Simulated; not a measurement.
# Charge state 0 of V_Al-O_N in AlN (F-43m), part 2 of 2

Aim: the structure, spin and electronic states of V_Al-O_N in AlN (F-43m) with charge 0. The model is a cell of 54 host atoms with 1 site emptied and O put on another atom's site.

Plane-wave PAW DFT, r2SCAN; relaxation and single points of a defect supercell.

So far: The starting structure; Relaxation, r2SCAN.

## Step 2: Relaxation, r2SCAN (continued)

Level of this step: plane-wave PAW DFT, r2SCAN; relaxation of all atoms of a defect supercell; PAW set soft_1.

Step by step:

```tsv
step	energy less that of the first step (eV)	largest force component (eV/Å)
1	0.0000	2.3763
2	-1.6696	1.0736
3	-2.2011	0.1635
4	-2.2062	0.1292
5	-2.2131	0.0157
6	-2.2131	0.0157
```

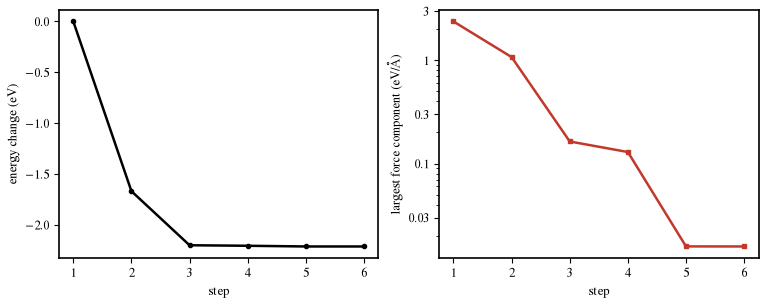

Energy and largest force along the relaxation.

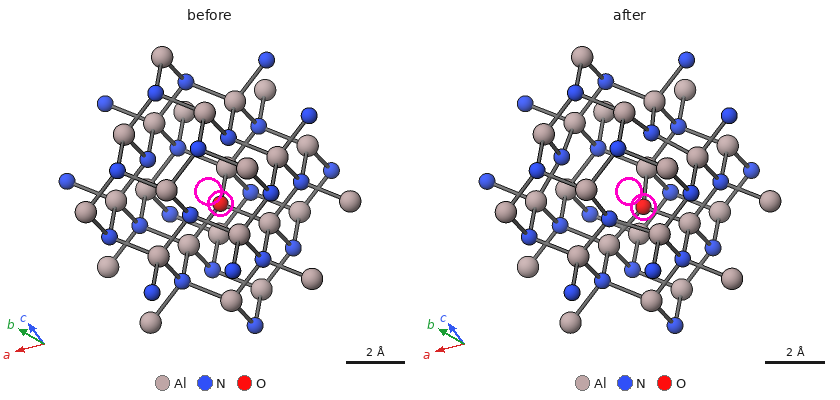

Before and after: the atoms that start within 5 Å of the centre. O30, which moves most, is ringed if it is among them. A ring with no atom in it marks the empty centre.

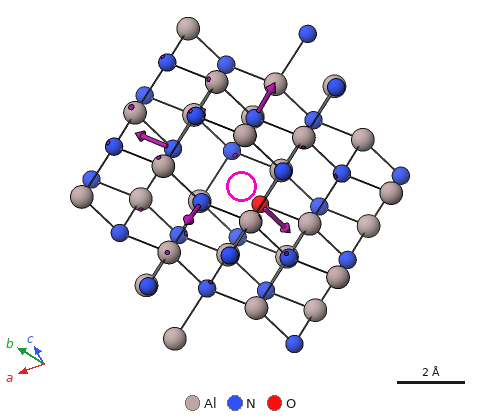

Displacements in the relaxation from the typed sites near the centre, exaggerated, the mean shift taken out; the longest in the cell stands for 0.24 Å. A ring marks the centre wherever it is empty.

The atoms that moved most (Å, from the sites as typed, ahead of the random displacement, the mean shift of all atoms taken out):

```tsv
atom	dx	dy	dz	length
O30	-0.139	0.138	-0.139	0.240
N35	0.134	0.123	0.135	0.227
N34	-0.112	-0.121	0.125	0.207
N18	0.124	-0.119	-0.111	0.204
Al23	0.012	-0.025	0.011	0.030
Al52	-0.021	-0.002	0.005	0.021
Al31	0.005	-0.002	-0.020	0.021
Al21	0.017	-0.011	0.007	0.021
```

The largest force component ends at 0.0157 eV/Å, within the tolerance of 0.02 eV/Å. The energy fell by 2.21 eV, counted from the randomly displaced start.

Neighbours of the ideal centre at the end:

```tsv
atom	distance (Å)
O30	1.182
Al29	2.381
Al46	2.382
Al25	2.384
N18	2.576
N34	2.577
N35	2.602
N28	3.208
N12	3.210
N45	3.213
N8	3.216
N47	3.218
N26	3.219
Al50	3.226
Al33	3.227
Al17	3.227
```

## Step 3: Single point on the relaxed structure

Defect states can disperse in a cell of this size, so the energy is taken again at a 2×2×2 shifted mesh, on the relaxed structure. This run also reports how far each state near the gap is spread, and the spin density at the nuclei.

The sampling is now a 2×2×2 shifted mesh.

Contents of q0_M2.point/input.yaml:

```yaml
crystal:
  checkpoint: "../q0_M2.relax.run"
  host: checkpoint
basis:
  ecutwfc: 500
  xc_grid: 2
hamiltonian:
  xc: r2scan
  pseudopotentials: { kind: paw, paw: { folder: soft_1 } }
kpoints:
  mp_grid: { grid: [2, 2, 2], shift: [0.5, 0.5, 0.5] }
magnetization:
  spin_polarized: true
  initial_magnetization: 2
  spin_locking: { lock_magnetization: hard }
scf:
  occupations: { method: fermi_dirac, width: 0.01 }
  max_iter: 80
output:
  forces: true
  eigenvalues: true
  charged_corrections:
    epsilon: 4.64
    static_epsilon: 8.51
    defect_position: [0.375, 0.541667, 0.708333]
  eigenstates: { localisation: true }
  populations: true
  efg: {}
  band_densities: [{ bands: [v1, v1] }, { bands: [c1, c1] }]
  write_density: true
  write_potential: true
  volumetric_format: npy
checkpoint:
  read: "../q0_M2.relax.run"
  write: "../q0_M2.point.run"
  compress: false
  write_wavefunctions: false
  write_every: 100000
```

On the command line:

```bash
dft run input.yaml --threads 4 --pin off --max-ram 7536MiB --backend cpu --events-out ev --progress --plain --runs-dir out
```

Numbers of over 12 decimals in the logs are rounded to 6 here.

What it wrote:

```text
[...]
crystal.checkpoint: the structure is that of <dir>, a `relax` run, at its step 6: its result, under r2scan at a charge of 0 e; 53 atoms read, 0 with a starting moment; crystal.structure_sha256 for this input is
[...]
Crystal: 53 atoms, lattice volume = 563.102 Å³
Basis set: ecut = 500 eV, 14331 PW (Γ), exchange–correlation on 144×144×144 points (8 copies of the dense FFT grid, shifted against one another)
Bands: 161, of which v1, the nominal top of the filled ones, is band 107 counted from 1 (106 counted from 0)
Symmetry: 1 space group operations
[...]
k-points: 4 of 8 (time reversal used)
[...]
Stability of the state it starts from, as read at its close in the collinear treatment: not read, because the mixer in use, unlike msr1, does not test its closes by its own steps (another_mixer); its run was given moments
Starting moments: Σ|m| = 2 μB on 53 of 53 sites; this step starts from the density that it was given
[...]
SCF iter  14: F=-24704.033959 eV  HF=-24704.033959 eV  |F-HF|=4.47e-10  |Δ(HF+E_count)|=   1.39e-8  Δρ=9.42e-7 (↑9.01e-7 ↓9.42e-7)  dr2=1.28e-8  dr2_τ=1.44e-10  dr2_m=2.29e-10  M=2.000 μB ∫|m|=2.248 μB  ethr=2.61e-11  ⟨swp⟩=7.0  Hψ=5815  notcnv=0
SCF 1 converged in 14 iterations: F = -24704.033959 eV  dr2 = 1.28e-8
[...]
this state was not tested for a lower state beside it, because the mixer in use, unlike msr1, does not test its closes by its own steps (another_mixer; see scf.mixing.algorithm and scf.lower_state_search)
SCF converged after 14 iterations
Magnetization: 2.0000 μB (108.0000 up, 106.0000 down)
Absolute magnetization: 2.2516 μB (∫|ρ↑−ρ↓|, with the PAW one-centre terms)
[...]
Per-site moments (μB) at R_I (Å): [(1.9040435670977136e-5, 0.779897), (-0.000105624, 0.779167), (1.3841983185072551e-5, 0.779567), [... 50 left out ...]
Free energy (F): -24704.033959 eV
[...]
Internal energy: -24704.033959 eV  (E = F + TS)
E sigma→0 (E₀):  -24704.033959 eV
Fermi energy:    7.498081 (↑ 8.645251, ↓ 7.498081) eV
[...]
--- Forces (eV/Å), atoms counted from 1 ---
  atom   1  Al     0.02185746     0.04446424     0.04736067
  atom   2  N     -0.03081599    -0.03449402    -0.03774022
  [... 9 atoms left out ...]
  atom  12  N     -0.02977751    -0.04399371    -0.04204695
  [... 5 atoms left out ...]
  atom  18  N     -0.09615893    -0.01412545     0.05683611
  [... 6 atoms left out ...]
  atom  25  Al     0.04967513     0.04094515     0.04528040
  [... 2 atoms left out ...]
  atom  28  N     -0.04326080    -0.04469591    -0.03101643
  atom  29  Al     0.02377896     0.03666856     0.02266553
  atom  30  O      0.03828611    -0.05989405     0.03479391
  [... 3 atoms left out ...]
  atom  34  N      0.05932837    -0.01336544    -0.09728441
  atom  35  N     -0.10711874    -0.13199444    -0.11106111
  [... 9 atoms left out ...]
  atom  45  N     -0.06135453    -0.03003403    -0.04345050
  atom  46  Al     0.04673228     0.04028617     0.05134225
  [... 7 atoms left out ...]
  max |Σ_I F_I| component: 1.47e-2 eV/Å
--- PAW observables at the nuclei: V_zz in 10²¹ V/m², potentials from the cell's mean, atoms counted from 1 ---
  [... 22 lines on atoms farther from the defect left out ...]
  atom  12  N  V_zz =    +0.547696   η = 0.4485   by run symmetry: allowed
            electrostatic potential = -516.017421 V   contact ρ = 1410.970255 e/Å³   contact ρ_s (e/Å³): all electrons -0.008630, valence -0.008054
  [... 10 lines on atoms farther from the defect left out ...]
  atom  18  N  V_zz =    +6.798640   η = 0.0159   by run symmetry: allowed
[...]
atom  25  Al V_zz =    +1.726012   η = 0.3577   by run symmetry: allowed
[...]
atom  28  N  V_zz =    +0.549490   η = 0.4462   by run symmetry: allowed
[...]
atom  29  Al V_zz =    +1.849620   η = 0.2764   by run symmetry: allowed
[...]
atom  30  O  V_zz =    -6.189930   η = 0.0003   by run symmetry: allowed
[...]
atom  34  N  V_zz =    +6.913125   η = 0.0151   by run symmetry: allowed
[...]
atom  35  N  V_zz =    +6.686805   η = 0.0241   by run symmetry: allowed
[...]
atom  45  N  V_zz =    +0.540084   η = 0.6171   by run symmetry: allowed
[...]
atom  46  Al V_zz =    +1.725996   η = 0.3628   by run symmetry: allowed
[...]
--- Band table (eV; the first three rows and the last of 8) ---
[...]
[... further k-points left out ...]
--- Löwdin populations: 53 sites ---
  site symbol       q [e]    m [muB]
     0     Al      1.8834     0.0003
     1      N      6.0460    -0.0001
  [... 9 atoms left out ...]
    11      N      6.0495     0.0005
  [... 5 atoms left out ...]
    17      N      5.8446     0.6253
  [... 6 atoms left out ...]
    24     Al      1.8159    -0.0010
  [... 2 atoms left out ...]
    27      N      6.0495     0.0005
    28     Al      1.8165    -0.0009
    29      O      6.8356     0.0059
  [... 3 atoms left out ...]
    33      N      5.8407     0.6341
    34      N      5.8457     0.6255
  [... 9 atoms left out ...]
    44      N      6.0499     0.0006
    45     Al      1.8159    -0.0010
  [... 7 atoms left out ...]
  spilling = 0.008058 (of n_electrons = 214.000000)
--- Band densities, each state counted as filled ---
  window                                       electrons  max residual (eV)  cut levels
  bands: [v1, v1]                    1.000000 + 1.000000             4.1e-4           0
  bands: [c1, c1]                    1.000000 + 1.000000             4.3e-4           0
```

The job ended after 2.3 min (4 threads of Arm Neoverse V1, shared host; peak memory 2.9 GiB; 8.7 min of CPU time).

Under r2SCAN at a 2×2×2 shifted mesh the largest force component on this structure is 0.14 eV/Å, so it isn't at rest in these settings.

States next to the filling edge at the first k-point, on the run's own zero (eigenstates.tsv). The participation number counts the atoms that a state is spread over, of 53; bands count from 0.

```tsv
spin	band	energy (eV)	occupation	participation	largest share on	share
down	100	5.995	1.00	25.4	N24	0.08
down	101	6.065	1.00	25.2	N35	0.10
down	102	6.086	1.00	25.3	N35	0.08
down	103	6.226	1.00	26.0	N35	0.08
down	104	6.229	1.00	31.4	N35	0.06
down	105	7.036	1.00	7.0	N18	0.22
down	106	8.079	0.00	3.4	N35	0.51
down	107	8.266	0.00	3.6	N34	0.37
down	108	11.521	0.00	46.7	Al15	0.03
down	109	11.588	0.00	47.3	Al9	0.04
down	110	11.646	0.00	47.4	Al11	0.03
up	102	5.984	1.00	26.8	N35	0.07
up	103	6.011	1.00	31.2	N35	0.06
up	104	6.134	1.00	27.1	N37	0.07
up	105	6.193	1.00	13.5	N35	0.23
up	106	6.270	1.00	14.5	N35	0.18
up	107	6.425	1.00	7.6	N18	0.24
up	108	11.504	0.00	47.9	Al29	0.03
up	109	11.556	0.00	47.3	Al9	0.04
up	110	11.635	0.00	47.3	Al27	0.03
up	111	11.688	0.00	49.6	N43	0.03
up	112	12.348	0.00	45.6	Al27	0.03
```

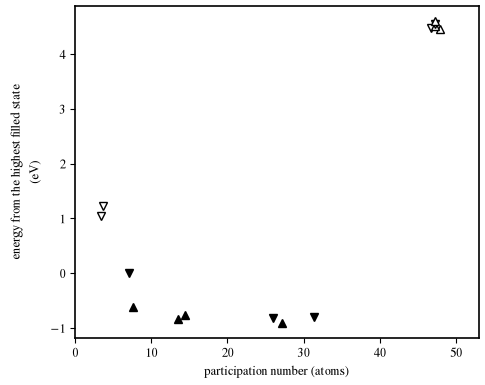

States next to the filling edge at the first k-point: energy against spread. Filled marks are occupied, open marks empty; triangles up and down are the spins.

Under r2SCAN at the first k-point of a 2×2×2 shifted mesh, the highest filled state is spin down, spread over 7 of 53 atoms, and the lowest empty one, 1.04 eV above it, is spin down, spread over 3 of 53 atoms.

Löwdin populations of the atoms near the centre, and their excess over far atoms of the same element, which can also hold differences between inequivalent host sites (the log counts sites from 0):

```tsv
atom	distance from the centre (Å)	electrons	excess
O30	1.18	6.836	-
Al29	2.38	1.816	-0.068
Al46	2.38	1.816	-0.069
Al25	2.38	1.816	-0.069
N18	2.58	5.845	-0.201
N34	2.58	5.841	-0.205
N35	2.60	5.846	-0.200
N28	3.21	6.050	0.004
```

The largest moments in the atoms' spheres: N34 0.42, N35 0.42, N18 0.42, N53 0.06, N32 0.06, N49 0.05 μB.

Isotropic hyperfine couplings from the contact spin densities (Fermi contact term with core polarisation, no dipolar part), the largest:

```tsv
atom	isotope	distance from the centre (Å)	contact spin density (e/Å³)	A (MHz)
N34	14N	2.58	0.724	17.3
N18	14N	2.58	0.720	17.2
N35	14N	2.60	0.703	16.8
Al21	27Al	3.92	-0.140	-12.1
Al5	27Al	3.92	-0.138	-11.9
Al23	27Al	3.93	-0.137	-11.8
Al52	27Al	3.24	-0.132	-11.4
Al31	27Al	3.24	-0.132	-11.4
Al33	27Al	3.23	-0.131	-11.3
Al17	27Al	3.23	-0.129	-11.2
```

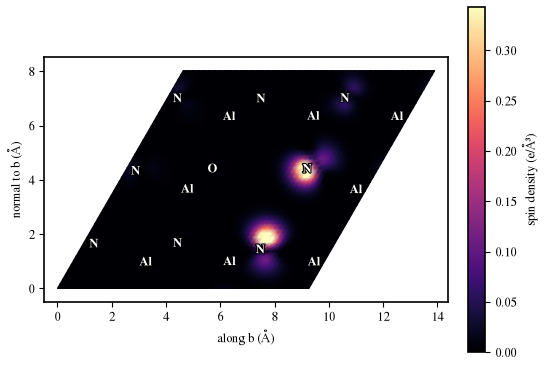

Spin density in the bc plane at fractional x = 0.375, through the centre, with atoms of Al and N and O within 0.45 Å of it.

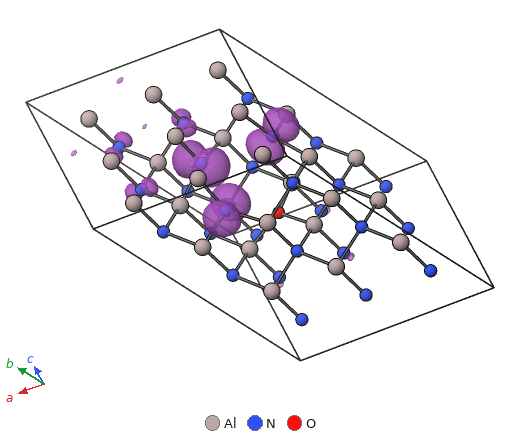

Surface of spin density = 0.045 e/Å³, which holds about 70 % of the integral of its size.

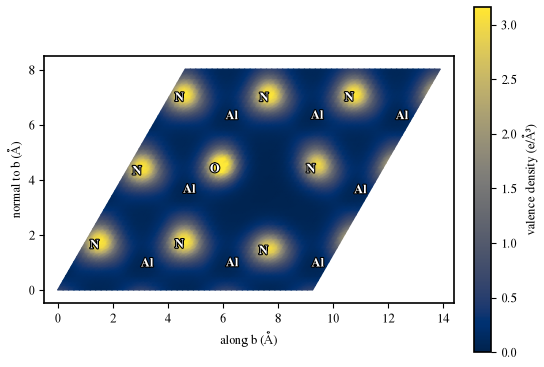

Valence density in the bc plane at fractional x = 0.375, through the centre, with atoms of Al and N and O within 0.45 Å of it. It is the smooth field of the valence electrons, not physical close to the nuclei.

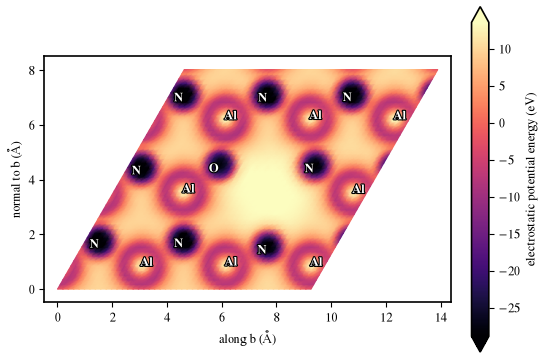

Electrostatic potential energy in the bc plane at fractional x = 0.375, through the centre, with atoms of Al and N and O within 0.45 Å of it. With pseudopotentials it is smooth inside the atoms' cores, unlike the true potential.

From the caveats of place-levels on the r2SCAN run of this state at a 2×2×2 shifted mesh, each cut to its opening words:

- charge 0 (2 μB): flagged: stability check not made

## Step 4: Summary of results

```json
{
 "charge": "0",
 "total moment": "2.00 μB, locked in the input",
 "energy gained in the first finished relaxation of this state as set up": "2.21 eV, from the randomly displaced start",
 "largest displacement from the ideal sites": "0.24 Å",
 "atoms nearest to the centre": "O 1.18, Al 2.38, Al 2.38, Al 2.38, N 2.58, N 2.58, N 2.60 Å",
 "highest filled state at the first k-point": "spin down, spread over 7 of 53 atoms",
 "lowest empty state at the first k-point": "1.04 eV above it, spin down, spread over 3 of 53 atoms",
 "largest moment in an atom's sphere": "0.42 μB on N34; 2 others come within a tenth of that",
 "largest contact hyperfine coupling": "17.3 MHz (14N, N34)"
}
```

**Reading.** At charge 0 the cell relaxes by 2.21 eV from its start (a figure that depends in part on that start) in its first finished relaxation; after the last one (r2SCAN) atoms stand up to 0.24 Å from the ideal sites; at the first k-point the highest filled state is spread over 7 of 53 atoms and the lowest empty one lies 1.04 eV above it. place-levels (r2SCAN) holds charge 0 at 2 μB (lowest) and 0 μB (0.67 eV over the lowest), and puts (+1/0) at 0.75 eV and (0/−1) at 1.80 eV above the valence top, with a gap of 3.92 eV. The energy fell by 2.213 eV from the randomly displaced start; against the sites as typed, O30 ends farthest off, by 0.24 Å, once the mean shift is taken out. What this leaves open: r2SCAN makes the gap too small and tends to spread out bound carriers; force components of up to 0.14 eV/Å remain in a run at the final settings.

[Logs are printed without paths, hosts, clocks, repeated set-up lines and the standing remarks that a program may print on its own settings, such as how far it seeks lower states.]

[Hosts, paths, dates, database ids (printed as entryN), source tags and the programs' standing remarks are cut or masked in the printed files.]

[A defect's name tells the site on which it was built; relaxed atoms can leave that site.]

[For some hosts the program warned that the k-mesh of the response run may be too coarse for force constants and the static dielectric constant; such warnings are not shown here.]
